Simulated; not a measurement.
# Which axis? Three views of La₃Ir

La₃Ir, orthorhombic, space group Pnma (No. 62), with a = 7.301 Å, b = 9.968 Å and c = 6.505 Å. This is the relaxed structure, by PBEsol.

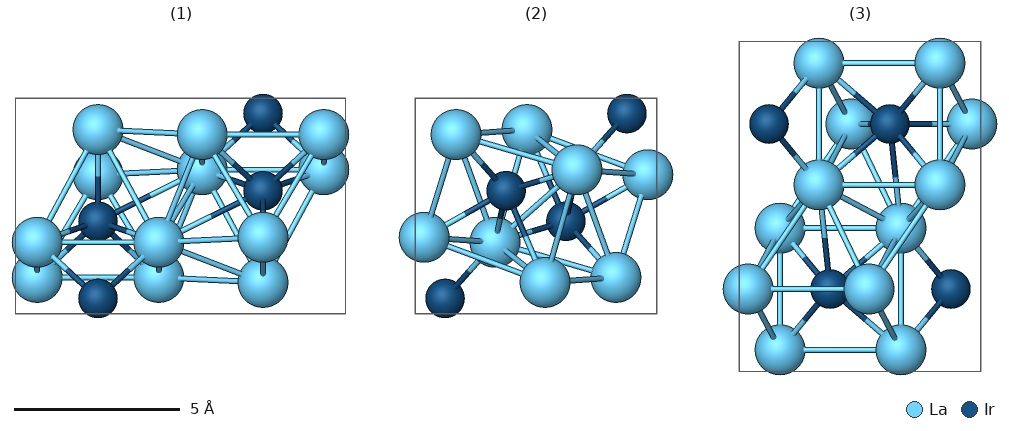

**Panel (1) looks down which axis?** Down a: its outline is spanned by b and c (9.97 by 6.51 Å), which the scale bar confirms.

**Panel (2) looks down which axis?** Down b: its outline is spanned by a and c (7.30 by 6.51 Å), which the scale bar confirms.

**Panel (3) looks down which axis?** Down c: its outline is spanned by a and b (7.30 by 9.97 Å), which the scale bar confirms.

Whether La₃Ir takes this structure at room conditions isn't tested here.

The run (cell relaxation, PBEsol, La3Ir, 16 atoms, k-mesh 6×4×6, cutoff 420 eV) took 2 min on 4 threads of AMD EPYC 9R45 (Zen 5), shared host.
